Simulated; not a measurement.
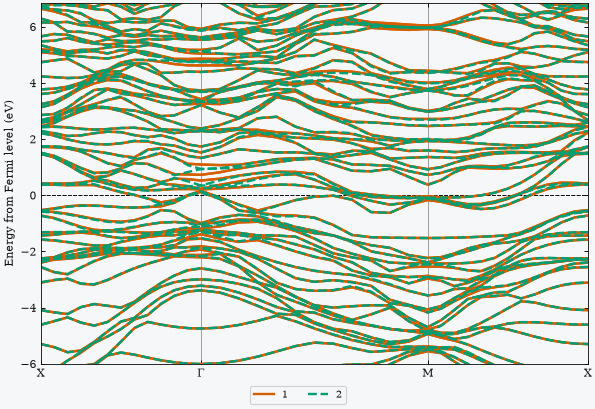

Band structures of a (001) slab cut from TaAl3 (I4/mmm), of composition Ta3Al11 (not the bulk's), ended by Al planes, 14 atoms in the cell, by two methods on the same cell. Each is counted from its own Fermi level.

**Which curve is which? The methods: PBE+SOC, PBE.**

1 is PBE+SOC; 2 is PBE. PBE+SOC gives a metal and PBE gives a metal. Spin-orbit coupling splits levels that are degenerate without it.

Settings. PBE+SOC: DFT PBE, spin-orbit coupling, plane waves, PAW, 9×9×1 k mesh, 420 eV cutoff, Gaussian smearing of 0.1 eV. PBE: DFT PBE, scalar-relativistic, plane waves, PAW, no spin polarisation, 9×9×1 k mesh, 420 eV cutoff.

Time and hardware: of two timed runs behind this (inputs of 14 atoms), the shorter needed 91 s of wall time and the longer 14 min, on 2 threads of Arm Neoverse V2. The hosts were shared with other jobs. The program was a development build.
